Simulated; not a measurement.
**Ca$_{2}$CoSi$_{2}$O$_{7}$: geometry relaxation (part 1 of 4)**

System: Ca$_{2}$CoSi$_{2}$O$_{7}$ (P-42₁m, 24 atoms in the cell).
Method: DFT PBE, scalar-relativistic, plane waves, PAW, spin-polarised.

The structure derives from an entry of the Crystallography Open Database. Figures and captions count atoms from 1; the log counts them from 0 in places.

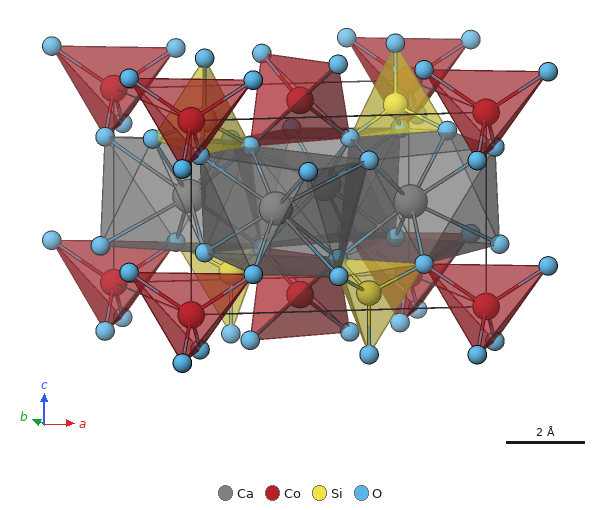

Figure 1. The starting structure (polyhedral view of the cell of the calculation, seen slightly off an axis; polyhedra are completed across the faces of the cell).

The input
```yaml
crystal:
  lattice:
    - [7.8444, 0.0, 0.0]
    - [0.0, 7.8444, 0.0]
    - [0.0, 0.0, 5.0265]
  atoms:
    - { symbol: Ca, position: [0.331, 0.169, 0.506] }
    - { symbol: Ca, position: [0.169, 0.669, 0.494] }
    - { symbol: Ca, position: [0.669, 0.831, 0.506] }
    - { symbol: Ca, position: [0.831, 0.331, 0.494] }
    - { symbol: Co, position: [0.0, 0.0, 0.0], spin: 3.0 }
    - { symbol: Co, position: [0.5, 0.5, 0.0], spin: 3.0 }
    - { symbol: Si, position: [0.1391, 0.3609, 0.9383] }
    - { symbol: Si, position: [0.3609, 0.8609, 0.0617] }
    - { symbol: Si, position: [0.8609, 0.6391, 0.9383] }
    - { symbol: Si, position: [0.6391, 0.1391, 0.0617] }
    - { symbol: O, position: [0.0, 0.5, 0.823] }
    - { symbol: O, position: [0.5, 0.0, 0.177] }
    - { symbol: O, position: [0.1399, 0.3601, 0.2554] }
    - { symbol: O, position: [0.3601, 0.8601, 0.7446] }
    - { symbol: O, position: [0.8601, 0.6399, 0.2554] }
    - { symbol: O, position: [0.6399, 0.1399, 0.7446] }
    - { symbol: O, position: [0.0795, 0.1896, 0.7864] }
    - { symbol: O, position: [0.1896, 0.9205, 0.2136] }
    - { symbol: O, position: [0.9205, 0.8104, 0.7864] }
    - { symbol: O, position: [0.8104, 0.0795, 0.2136] }
    - { symbol: O, position: [0.5795, 0.3104, 0.2136] }
    - { symbol: O, position: [0.6896, 0.5795, 0.7864] }
    - { symbol: O, position: [0.4205, 0.6896, 0.2136] }
    - { symbol: O, position: [0.3104, 0.4205, 0.7864] }
basis:
  ecutwfc: 420
  ecutrho_ratio: 4
kpoints:
  mp_grid: { grid: [4, 4, 6] }
hamiltonian:
  xc: pbe
scf:
  occupations: { method: gaussian, width: 0.05 }
output:
  forces: true
  stress: true
  eigenvalues: true
  populations: true
magnetization:
  spin_polarized: true
relax:
  f_tol: 0.01
  max_steps: 60
  cell: { stress_tol: 0.04 }
```

Run on 8 threads of AMD EPYC (Zen 3), 32 GiB of memory available, shared host.

Launched with:
```bash
dft run input.yaml --threads 8 --pin off --max-ram 22528MiB --backend cpu --events-out ev --progress --plain --runs-dir out
```

Output
```
Engine: dft, x86_64-unknown-linux-gnu
Pseudopotentials: kind: paw
Pseudopotential: Ca, paw, valence charge 10, recommended cutoff 420 eV (normal), Ca.paw
Pseudopotential: Co, paw, valence charge 17, recommended cutoff 420 eV (normal), Co.paw
Pseudopotential: Si, paw, valence charge 4, recommended cutoff 420 eV (normal), Si.paw
Pseudopotential: O, paw, valence charge 6, recommended cutoff 420 eV (normal), O.paw
Functional definition: PBE
  parameter kappa = 0.804
  parameter beta = 0.06672455060314922
  exchange = pbe_x(kappa = kappa, mu = beta*pi^2/3)
  correlation = pbe_c(beta = beta)
Crystal: 24 atoms, lattice volume = 309.304 Å³
Basis set: ecut = 420 eV, 6073 PW (Γ), exchange–correlation on 108×108×72 points (8 copies of the dense FFT grid, shifted against one another)
Bands: 114, of which v1, the nominal top of the filled ones, is band 87 counted from 1 (86 counted from 0)
Symmetry: 8 space group operations
Space group: P-421m (ITA 113), of the structure as read, at distance tolerance 6.8e-5 Å
Magnetic group: BNS 113.267 (UNI 927), of the structure as read, at distance tolerance 6.8e-5 Å
k-points: 24 of 96 (time reversal used)
Non-local potential: Ca, projectors of the file, l = 0: 3, l = 1: 2, l = 2: 2
Non-local potential: Co, projectors of the file, l = 0: 3, l = 1: 2, l = 2: 3, l = 3: 1
Non-local potential: Si, projectors of the file, l = 0: 2, l = 1: 2, l = 2: 2
Non-local potential: O, projectors of the file, l = 0: 2, l = 1: 2, l = 2: 1
PAW form: soft (Blöchl's): semilocal exchange-correlation on the pseudo side does not see the compensation charge
PAW one-centre angular grid: Ca, 110 points (default); XC on 64 Gauss nodes
PAW one-centre angular grid: Co, 590 points (default); XC on 64 Gauss nodes
PAW one-centre angular grid: Si, 110 points (default); XC on 64 Gauss nodes
PAW one-centre angular grid: O, 110 points (default); XC on 64 Gauss nodes
Initial density: superposition of atomic densities (chi_scale 0.1, normalization cell, long waves kept (reshape's long-wave potential 0.06 eV rms))
Starting moments: Σ|m| = 6 μB on 2 of 24 sites
Initial wavefunctions: pseudopotential atomic-orbital guess
Functional: x = pbe(κ = 0.804, μ = 0.2195149727645171), c = pbe(β = 0.06672455060314922)
SCF iter   1: F=—  HF=-28041.104441 eV  |F-HF|=—  |Δ(HF+E_count)|=         —  Δρ=6.48e-2 (↑5.33e-2 ↓6.48e-2)  dr2=3.81e1  dr2_m=7.09e-1  M=6.000 μB ∫|m|=6.022 μB  β_m=0.30  ethr=3.10e-3  ⟨swp⟩=10.4  Hψ=28377  notcnv=0  defer=23
Mixer restart at iter 1: flushing history
preconditioner: auto → Resta (q_TF=auto, 2.479 Å⁻¹)  ε∞=4.6  [insulator: Δε(μ)=0.389 eV  Ē_g=13.662 eV  σ=0.050 eV  W_gap=1.00  n_scr=70 (ndim 8)  ℏωp=25.9 eV  f_vac=0.000  D(μ)=0.00/eV (n_scr^D=0)  ε∞_Penn≈4.6]
spin=Collinear: Resta preconditioning applied to the charge; magnetization (m = ρ↑ − ρ↓) channel mixes plain (no charge-response kernel on spin).
SCF iter   2: F=—  HF=-28036.756156 eV  |F-HF|=—  |Δ(HF+E_count)|=    4.35e0  Δρ=3.49e-2 (↑2.69e-2 ↓3.49e-2)  dr2=1.28e1  dr2_m=3.36e-1  M=6.000 μB ∫|m|=6.016 μB  β_m=0.45  ethr=3.10e-3  ⟨swp⟩=3.0  Hψ=11077  notcnv=0  defer=1006
SCF iter   3: F=—  HF=-28034.522668 eV  |F-HF|=—  |Δ(HF+E_count)|=    2.23e0  Δρ=1.53e-2 (↑1.14e-2 ↓1.53e-2)  dr2=2.28e0  dr2_m=6.20e-2  M=6.000 μB ∫|m|=6.029 μB  β_m=0.53  ethr=3.10e-3  ⟨swp⟩=2.9  Hψ=10831  notcnv=0  defer=1006
SCF iter   4: F=—  HF=-28034.284749 eV  |F-HF|=—  |Δ(HF+E_count)|=   2.38e-1  Δρ=6.19e-3 (↑6.19e-3 ↓4.85e-3)  dr2=2.89e-1  dr2_m=3.53e-3  M=6.000 μB ∫|m|=6.043 μB  β_m=0.65  ethr=1.31e-3  ⟨swp⟩=3.9  Hψ=10769  notcnv=0  defer=1004
SCF iter   5: F=—  HF=-28034.321907 eV  |F-HF|=—  |Δ(HF+E_count)|=         —  Δρ=2.16e-3 (↑2.10e-3 ↓2.16e-3)  dr2=4.46e-2  dr2_m=2.77e-4  M=6.000 μB ∫|m|=6.046 μB  β_m=0.65  ethr=1.66e-4  ⟨swp⟩=2.4  Hψ=10207  notcnv=0  defer=1008
Mixer restart at iter 5: flushing history
SCF iter   6: F=—  HF=-28034.334667 eV  |F-HF|=—  |Δ(HF+E_count)|=   1.28e-2  Δρ=9.83e-4 (↑9.83e-4 ↓8.74e-4)  dr2=1.22e-2  dr2_m=1.15e-4  M=6.000 μB ∫|m|=6.045 μB  β_m=0.73  ethr=2.56e-5  ⟨swp⟩=2.0  Hψ=9911  notcnv=0  defer=1008
SCF iter   7: F=—  HF=-28034.340537 eV  |F-HF|=—  |Δ(HF+E_count)|=   5.87e-3  Δρ=7.27e-4 (↑7.27e-4 ↓6.75e-4)  dr2=5.51e-3  dr2_m=1.40e-5  M=6.000 μB ∫|m|=6.046 μB  β_m=0.81  ethr=7.03e-6  ⟨swp⟩=2.0  Hψ=9794  notcnv=0  defer=1008
SCF iter   8: F=—  HF=-28034.344661 eV  |F-HF|=—  |Δ(HF+E_count)|=   4.12e-3  Δρ=5.68e-4 (↑4.99e-4 ↓5.68e-4)  dr2=2.37e-3  dr2_m=1.07e-5  M=6.000 μB ∫|m|=6.045 μB  β_m=0.72  ethr=3.17e-6  ⟨swp⟩=2.0  Hψ=9881  notcnv=0  defer=1008
SCF iter   9: F=—  HF=-28034.344618 eV  |F-HF|=—  |Δ(HF+E_count)|=   4.35e-5  Δρ=1.21e-4 (↑1.20e-4 ↓1.21e-4)  dr2=2.08e-4  dr2_m=6.66e-7  M=6.000 μB ∫|m|=6.045 μB  β_m=0.73  ethr=1.36e-6  ⟨swp⟩=2.1  Hψ=10559  notcnv=0  defer=1008
SCF iter  10: F=—  HF=-28034.344749 eV  |F-HF|=—  |Δ(HF+E_count)|=   1.31e-4  Δρ=4.62e-5 (↑4.29e-5 ↓4.62e-5)  dr2=1.45e-5  dr2_m=9.40e-8  M=6.000 μB ∫|m|=6.045 μB  β_m=0.87  ethr=1.20e-7  ⟨swp⟩=2.0  Hψ=8211  notcnv=0  defer=1008
SCF iter  11: F=—  HF=-28034.343461 eV  |F-HF|=—  |Δ(HF+E_count)|=   1.29e-3  Δρ=2.72e-5 (↑2.41e-5 ↓2.72e-5)  dr2=5.32e-6  dr2_m=3.59e-8  M=6.000 μB ∫|m|=6.045 μB  β_m=0.86  ethr=8.35e-9  ⟨swp⟩=2.0  Hψ=9648  notcnv=0  defer=1008
SCF iter  12: F=—  HF=-28034.343462 eV  |F-HF|=—  |Δ(HF+E_count)|=   7.30e-7  Δρ=7.79e-6 (↑7.57e-6 ↓7.79e-6)  dr2=5.73e-7  dr2_m=2.77e-9  M=6.000 μB ∫|m|=6.045 μB  β_m=0.84  ethr=3.06e-9  ⟨swp⟩=2.0  Hψ=9648  notcnv=0  defer=1008
SCF iter  13: F=—  HF=-28034.343462 eV  |F-HF|=—  |Δ(HF+E_count)|=   2.29e-7  Δρ=4.09e-6 (↑3.31e-6 ↓4.09e-6)  dr2=1.07e-7  dr2_m=1.26e-9  M=6.000 μB ∫|m|=6.045 μB  β_m=0.91  ethr=3.29e-10  ⟨swp⟩=2.0  Hψ=8281  notcnv=0  defer=1008
SCF iter  14: F=-28034.343462 eV  HF=-28034.343462 eV  |F-HF|=4.18e-8  |Δ(HF+E_count)|=   4.09e-8  Δρ=2.60e-6 (↑2.17e-6 ↓2.60e-6)  dr2=5.27e-8  dr2_m=5.71e-10  M=6.000 μB ∫|m|=6.045 μB  ethr=5.75e-11  ⟨swp⟩=11.6  Hψ=32268  notcnv=0
SCF 1 converged in 14 iterations: F = -28034.343462 eV  dr2 = 5.27e-8
  greatest PAW one-centre occupation: 1.004 electrons in one spin orbital (limit 2), on the Co atom at site 4 (counted from 0), in its partial waves of l = 1
relax step   1: F+E_penalty+E_count = -28034.34346223 eV  Δ(F+E_penalty+E_count) = +0.000e0 eV  max|allowed force component| = 8.292e-1 eV/Å  Δτ_max = 0.0000 Å  P = +4.818 GPa  Ω = 309.304 Å³  (14 SCF iters, dr2 threshold 1.00e-7 eV, accepted)
Crystal: 24 atoms, lattice volume = 310.925 Å³
Basis set: ecut = 420 eV, 6113 PW (Γ), exchange–correlation on 108×108×72 points (8 copies of the dense FFT grid, shifted against one another)
Initial density: handed on by an earlier stage of this run
Starting moments: Σ|m| = 6 μB on 2 of 24 sites; this step starts from the density that it was given
Initial wavefunctions: those handed on with the density
iter 1 solved again at ethr=2.36e-5 eV; its pass at ethr=3.10e-3 eV (dr2=4.10e-2 eV) is discarded
SCF iter   1: F=—  HF=-28034.525164 eV  |F-HF|=—  |Δ(HF+E_count)|=         —  Δρ=2.32e-3 (↑2.22e-3 ↓2.32e-3)  dr2=4.20e-2  dr2_m=4.95e-4  M=6.000 μB ∫|m|=6.046 μB  β_m=0.65  ethr=2.36e-5  ⟨swp⟩=2.2  Hψ=25649  notcnv=0
preconditioner: auto → Resta (q_TF=auto, 2.477 Å⁻¹)  ε∞=4.1  [insulator: Δε(μ)=1.123 eV  Ē_g=14.651 eV  σ=0.050 eV  W_gap=1.00  n_scr=70 (ndim 8)  ℏωp=25.8 eV  f_vac=0.064  D(μ)=0.00/eV (n_scr^D=0)  ε∞_Penn≈4.1]
spin=Collinear: Resta preconditioning applied to the charge; magnetization (m = ρ↑ − ρ↓) channel mixes plain (no charge-response kernel on spin).
SCF iter   2: F=—  HF=-28034.516840 eV  |F-HF|=—  |Δ(HF+E_count)|=   8.32e-3  Δρ=1.03e-3 (↑9.44e-4 ↓1.03e-3)  dr2=7.20e-3  dr2_m=1.29e-4  M=6.000 μB ∫|m|=6.046 μB  β_m=0.52  ethr=2.36e-5  ⟨swp⟩=2.0  Hψ=9047  notcnv=0
SCF iter   3: F=—  HF=-28034.516826 eV  |F-HF|=—  |Δ(HF+E_count)|=   1.40e-5  Δρ=5.06e-4 (↑4.60e-4 ↓5.06e-4)  dr2=1.70e-3  dr2_m=8.05e-5  M=6.000 μB ∫|m|=6.046 μB  β_m=0.65  ethr=4.14e-6  ⟨swp⟩=2.0  Hψ=7824  notcnv=0
SCF iter   4: F=—  HF=-28034.517052 eV  |F-HF|=—  |Δ(HF+E_count)|=   2.25e-4  Δρ=2.06e-4 (↑7.97e-5 ↓2.06e-4)  dr2=2.12e-4  dr2_m=2.00e-5  M=6.000 μB ∫|m|=6.046 μB  β_m=0.74  ethr=9.76e-7  ⟨swp⟩=2.8  Hψ=9841  notcnv=0
SCF iter   5: F=—  HF=-28034.517135 eV  |F-HF|=—  |Δ(HF+E_count)|=   8.31e-5  Δρ=1.58e-4 (↑1.58e-4 ↓9.12e-5)  dr2=6.40e-5  dr2_m=1.11e-5  M=6.000 μB ∫|m|=6.046 μB  β_m=0.69  ethr=1.22e-7  ⟨swp⟩=2.0  Hψ=9648  notcnv=0
SCF iter   6: F=—  HF=-28034.517117 eV  |F-HF|=—  |Δ(HF+E_count)|=   1.80e-5  Δρ=3.55e-5 (↑2.03e-5 ↓3.55e-5)  dr2=3.63e-6  dr2_m=6.91e-7  M=6.000 μB ∫|m|=6.046 μB  β_m=0.82  ethr=3.68e-8  ⟨swp⟩=2.0  Hψ=9648  notcnv=0
SCF iter   7: F=—  HF=-28034.517121 eV  |F-HF|=—  |Δ(HF+E_count)|=   4.19e-6  Δρ=2.38e-5 (↑1.36e-5 ↓2.38e-5)  dr2=2.46e-6  dr2_m=1.75e-7  M=6.000 μB ∫|m|=6.046 μB  β_m=0.90  ethr=2.09e-9  ⟨swp⟩=2.0  Hψ=9648  notcnv=0
SCF iter   8: F=—  HF=-28034.517122 eV  |F-HF|=—  |Δ(HF+E_count)|=   1.21e-6  Δρ=1.28e-5 (↑1.09e-5 ↓1.28e-5)  dr2=8.63e-7  dr2_m=8.31e-8  M=6.000 μB ∫|m|=6.046 μB  β_m=0.87  ethr=1.41e-9  ⟨swp⟩=2.0  Hψ=9648  notcnv=0
SCF iter   9: F=-28034.517122 eV  HF=-28034.517122 eV  |F-HF|=4.98e-8  |Δ(HF+E_count)|=   6.76e-8  Δρ=4.69e-6 (↑4.02e-6 ↓4.69e-6)  dr2=9.70e-8  dr2_m=7.35e-9  M=6.000 μB ∫|m|=6.046 μB  ethr=4.96e-10  ⟨swp⟩=2.2  Hψ=16823  notcnv=0
SCF 2 converged in 9 iterations: F = -28034.517122 eV  dr2 = 9.70e-8
relax step   2: F+E_penalty+E_count = -28034.51712208 eV  Δ(F+E_penalty+E_count) = -1.737e-1 eV  max|allowed force component| = 4.036e-1 eV/Å  Δτ_max = 0.0318 Å  P = +2.679 GPa  Ω = 310.925 Å³  energy of the carried Pulay correction = -5.457e-3 eV  (9 SCF iters, dr2 threshold 2.40e-6 eV, accepted)
[... from here on the SCF iterations and repeated set-up lines of each step are left out, up to the last step ...]
SCF 3 converged in 8 iterations: F = -28034.570858 eV  dr2 = 5.72e-7
relax step   3: F+E_penalty+E_count = -28034.57085824 eV  Δ(F+E_penalty+E_count) = -5.374e-2 eV  max|allowed force component| = 2.825e-1 eV/Å  Δτ_max = 0.0238 Å  P = -0.343 GPa  Ω = 316.436 Å³  energy of the carried Pulay correction = -2.379e-2 eV  (8 SCF iters, dr2 threshold 2.40e-6 eV, accepted)
SCF 4 converged in 7 iterations: F = -28034.585337 eV  dr2 = 1.70e-7
relax step   4: F+E_penalty+E_count = -28034.58533706 eV  Δ(F+E_penalty+E_count) = -1.448e-2 eV  max|allowed force component| = 1.172e-1 eV/Å  Δτ_max = 0.0215 Å  P = -0.156 GPa  Ω = 314.324 Å³  energy of the carried Pulay correction = -1.680e-2 eV  (7 SCF iters, dr2 threshold 2.40e-6 eV, accepted)
SCF 5 converged in 7 iterations: F = -28034.587202 eV  dr2 = 3.47e-7
relax step   5: F+E_penalty+E_count = -28034.58720240 eV  Δ(F+E_penalty+E_count) = -1.865e-3 eV  max|allowed force component| = 5.176e-2 eV/Å  Δτ_max = 0.0249 Å  P = +0.078 GPa  Ω = 314.573 Å³  energy of the carried Pulay correction = -1.763e-2 eV  (7 SCF iters, dr2 threshold 8.58e-7 eV, accepted)
SCF 6 converged in 11 iterations: F = -28034.589072 eV  dr2 = 8.39e-10
relax step   6: F+E_penalty+E_count = -28034.58907244 eV  Δ(F+E_penalty+E_count) = -1.870e-3 eV  max|allowed force component| = 3.947e-2 eV/Å  Δτ_max = 0.0089 Å  P = -0.063 GPa  Ω = 314.605 Å³  energy of the carried Pulay correction = -1.774e-2 eV  (11 SCF iters, dr2 threshold 1.67e-7 eV, accepted)
SCF 7 converged in 7 iterations: F = -28034.589935 eV  dr2 = 3.18e-8
relax step   7: F+E_penalty+E_count = -28034.58993544 eV  Δ(F+E_penalty+E_count) = -8.630e-4 eV  max|allowed force component| = 3.714e-2 eV/Å  Δτ_max = 0.0115 Å  P = +0.047 GPa  Ω = 314.383 Å³  energy of the carried Pulay correction = -1.700e-2 eV  (7 SCF iters, dr2 threshold 9.74e-8 eV, accepted)
SCF 8 converged in 7 iterations: F = -28034.590323 eV  dr2 = 4.79e-9
relax step   8: F+E_penalty+E_count = -28034.59032291 eV  Δ(F+E_penalty+E_count) = -3.875e-4 eV  max|allowed force component| = 9.764e-3 eV/Å  Δτ_max = 0.0070 Å  P = +0.016 GPa  Ω = 314.523 Å³  energy of the carried Pulay correction = -1.747e-2 eV  (7 SCF iters, dr2 threshold 8.62e-8 eV, accepted)
SCF 9 converged in 8 iterations: F = -28034.609377 eV  dr2 = 1.50e-10
relax step   9: F+E_penalty+E_count = -28034.60937713 eV  Δ(F+E_penalty+E_count) = -1.905e-2 eV  max|allowed force component| = 9.796e-3 eV/Å  Δτ_max = 0.0000 Å  P = +0.127 GPa  Ω = 314.523 Å³  stress off target by 1.28e-1 GPa  SCF on the basis re-selected at this cell (its energy is not comparable with the rows above)  (8 SCF iters)
SCF 10 converged in 7 iterations: F = -28034.608159 eV  dr2 = 5.31e-9
relax step  10: F+E_penalty+E_count = -28034.60815868 eV  Δ(F+E_penalty+E_count) = +1.218e-3 eV  max|allowed force component| = 5.928e-3 eV/Å  Δτ_max = 0.0010 Å  P = -0.002 GPa  Ω = 314.937 Å³  energy of the carried Pulay correction = -1.384e-3 eV  (7 SCF iters, dr2 threshold 4.09e-8 eV, accepted)
iter 1 solved again at ethr=8.08e-7 eV; its pass at ethr=3.10e-3 eV (dr2=1.41e-3 eV) is discarded
SCF iter   1: F=—  HF=-28034.608399 eV  |F-HF|=—  |Δ(HF+E_count)|=         —  Δρ=5.02e-5 (↑3.38e-5 ↓5.02e-5)  dr2=4.56e-7  dr2_m=8.14e-7  M=6.000 μB ∫|m|=6.046 μB  β_m=0.65  ethr=8.08e-7  ⟨swp⟩=3.6  Hψ=44123  notcnv=0
eigensolver tolerance schedule: the retry pair's looser diagonalisation over-reported the residual by 3080.23 of it (diagonalisation noise at 4.08 of the residual, at the tolerance the schedule requests for it); recorded, not acted on — ethr = c·dr2/N_el stays at c = 1.0e-1
preconditioner: auto → Resta (q_TF=auto, 2.471 Å⁻¹)  ε∞=4.1  [insulator: Δε(μ)=1.164 eV  Ē_g=14.626 eV  σ=0.050 eV  W_gap=1.00  n_scr=70 (ndim 8)  ℏωp=25.6 eV  f_vac=0.061  D(μ)=0.00/eV (n_scr^D=0)  ε∞_Penn≈4.1]
spin=Collinear: Resta preconditioning applied to the charge; magnetization (m = ρ↑ − ρ↓) channel mixes plain (no charge-response kernel on spin).
SCF iter   2: F=—  HF=-28034.609411 eV  |F-HF|=—  |Δ(HF+E_count)|=   1.01e-3  Δρ=1.79e-5 (↑1.21e-5 ↓1.79e-5)  dr2=8.98e-8  dr2_m=9.97e-8  M=6.000 μB ∫|m|=6.046 μB  β_m=0.63  ethr=2.62e-10  ⟨swp⟩=2.2  Hψ=9632  notcnv=0
SCF iter   3: F=—  HF=-28034.609485 eV  |F-HF|=—  |Δ(HF+E_count)|=   7.34e-5  Δρ=2.37e-6 (↑2.02e-6 ↓2.37e-6)  dr2=1.87e-8  dr2_m=9.52e-10  M=6.000 μB ∫|m|=6.046 μB  β_m=0.55  ethr=5.16e-11  ⟨swp⟩=2.1  Hψ=8980  notcnv=0
SCF iter   4: F=—  HF=-28034.609485 eV  |F-HF|=—  |Δ(HF+E_count)|=   7.93e-7  Δρ=2.13e-7 (↑2.13e-7 ↓1.95e-7)  dr2=3.41e-10  dr2_m=1.95e-11  M=6.000 μB ∫|m|=6.046 μB  β_m=0.66  ethr=1.08e-11  ⟨swp⟩=2.5  Hψ=8129  notcnv=0
SCF iter   5: F=—  HF=-28034.609501 eV  |F-HF|=—  |Δ(HF+E_count)|=   1.52e-5  Δρ=1.91e-7 (↑1.91e-7 ↓1.84e-7)  dr2=1.41e-10  dr2_m=3.64e-11  M=6.000 μB ∫|m|=6.046 μB  β_m=0.64  ethr=1.00e-12  ⟨swp⟩=3.0  Hψ=10467  notcnv=0
SCF iter   6: F=-28034.609501 eV  HF=-28034.609501 eV  |F-HF|=3.86e-10  |Δ(HF+E_count)|=   1.16e-9  Δρ=1.35e-7 (↑9.34e-8 ↓1.35e-7)  dr2=6.54e-11  dr2_m=1.92e-11  M=6.000 μB ∫|m|=6.046 μB  ethr=1.00e-12  ⟨swp⟩=4.1  Hψ=18203  notcnv=0
SCF 11 converged in 6 iterations: F = -28034.609501 eV  dr2 = 6.54e-11
  greatest PAW one-centre occupation: 1.004 electrons in one spin orbital (limit 2), on the Co atom at site 5 (counted from 0), in its partial waves of l = 1
relax step  11: F+E_penalty+E_count = -28034.60950053 eV  Δ(F+E_penalty+E_count) = -1.342e-3 eV  max|allowed force component| = 5.936e-3 eV/Å  Δτ_max = 0.0000 Å  P = +0.002 GPa  Ω = 314.937 Å³  stress off target by 4.67e-3 GPa  SCF on the basis re-selected at this cell (its energy is not comparable with the rows above)  (6 SCF iters)
```

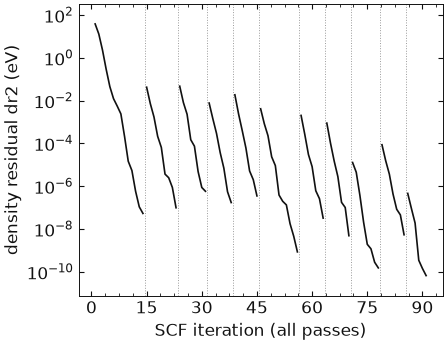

Figure 2. Convergence of the self-consistent field: density residual dr2 against the SCF iteration. The dotted lines part the SCF passes of the relaxation: geometry steps, rejected trials and re-solves on a re-selected basis. The 11 passes take 6 to 14 iterations each, 91 in all.

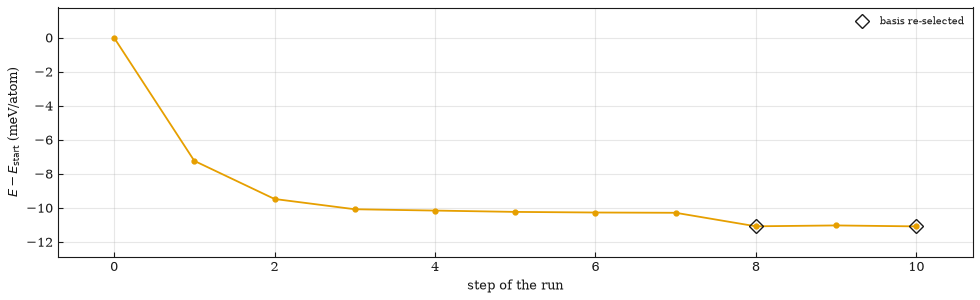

Figure 3. Progress of the relaxation, step by step (the first geometry is step 0 here and step 1 in the log).

The PBE cell relaxation behind this (24 atoms in its input) needed 4.6 min on 8 threads of AMD EPYC 7R43 (Zen 3). The machine was shared, so the time is rough. The program was a development build.
